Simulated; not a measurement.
**Single-point calculation of BNH$_{4}$Se**

BNH$_{4}$Se, computed with RKS B3LYP-D4/def2-TZVPP.

The geometry comes from this level: PBE0-D4/def2-TZVP.

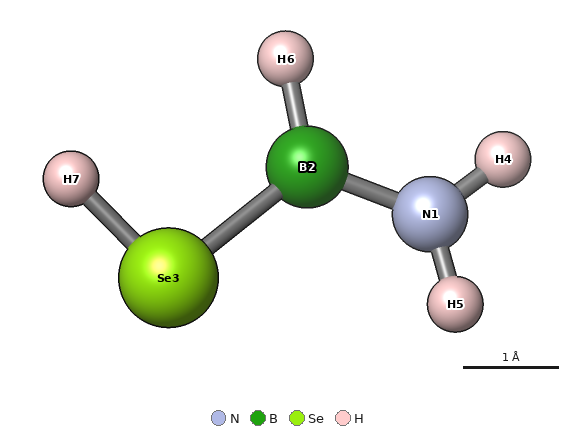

Figure 1. The input geometry (ball-and-stick view, seen at an oblique angle; atoms are numbered from 1 in the order of the input).

## Input
```yaml
crystal:
  periodic: [false, false, false]
  atoms:
    - {symbol: N, position_ang: [-0.962858, 0.598832, -0.441602]}
    - {symbol: B, position_ang: [0.030168, -0.017587, 0.309363]}
    - {symbol: Se, position_ang: [1.506919, -0.942280, -0.579572]}
    - {symbol: H, position_ang: [-1.731786, 1.080248, -0.009210]}
    - {symbol: H, position_ang: [-0.991785, 0.612814, -1.446880]}
    - {symbol: H, position_ang: [-0.011432, 0.013118, 1.500518]}
    - {symbol: H, position_ang: [2.160775, -1.345144, 0.667383]}
basis:
  gaussian: {orbitals: def2-TZVPP}
hamiltonian: {xc: {name: B3LYP}, dispersion: d4}
```

Machine: 2 threads of AMD EPYC, 11 GiB of memory available, shared host.

Command:
```bash
dft run in.yaml --threads 2 --pin off --events-out ev --progress --plain --max-ram 4352MiB
```

## Output
```
Functional definition: B3LYP
  name "B3LYP"
  cite "Stephens, Devlin, Chabalowski & Frisch, J. Phys. Chem. 98, 11623 (1994) doi:10.1021/j100096a001"
  cite "Becke, Phys. Rev. A 38, 3098 (1988) doi:10.1103/PhysRevA.38.3098"
  cite "Lee, Yang & Parr, Phys. Rev. B 37, 785 (1988) doi:10.1103/PhysRevB.37.785"
  cite "Vosko, Wilk & Nusair, Can. J. Phys. 58, 1200 (1980) doi:10.1139/p80-159"
  parameter a0 = 0.2
  parameter ax = 0.72
  parameter ac = 0.81
  exchange = (1 - a0 - ax)*slater_x + ax*b88_x + a0*exact_x
  correlation = (1 - ac)*vwn_rpa_c + ac*lyp_c
969 factors; their error is unknown
mean field evaluation 1: about -67576.8254 eV, gradient 6.3e1 eV
mean field evaluation 2: about -67562.9570 eV, gradient 9.5e1 eV
mean field evaluation 4: about -67584.6577 eV, gradient 5.2e0 eV
mean field evaluation 8: about -67585.0627 eV, gradient 3.9e-1 eV
mean field evaluation 16: about -67585.0629 eV, gradient 1.5e-5 eV
mean field -67585.06286684 eV, -2483.7052495552 hartree, gradient 1.5e-5 eV, S^2 0.000000; 0 other end points of the search recorded, 0 dependent functions left out
reference -67585.06309445 eV, -2483.7052579198 hartree; 25, 25 occupied and 141, 141 virtual orbitals, 969 factors
Total energy: -67585.24704696 eV, -2483.7120180501 hartree
```

## Summary

```csv
quantity,value
outcome,converged
total energy,−67585.2470 eV
mean-field energy,−67585.0631 eV
dispersion energy,−0.1840 eV
SCF solution under orbital rotations,stable
wall time,2.1 s (CPU time 4.1 s)
peak memory,0.33 GiB
```
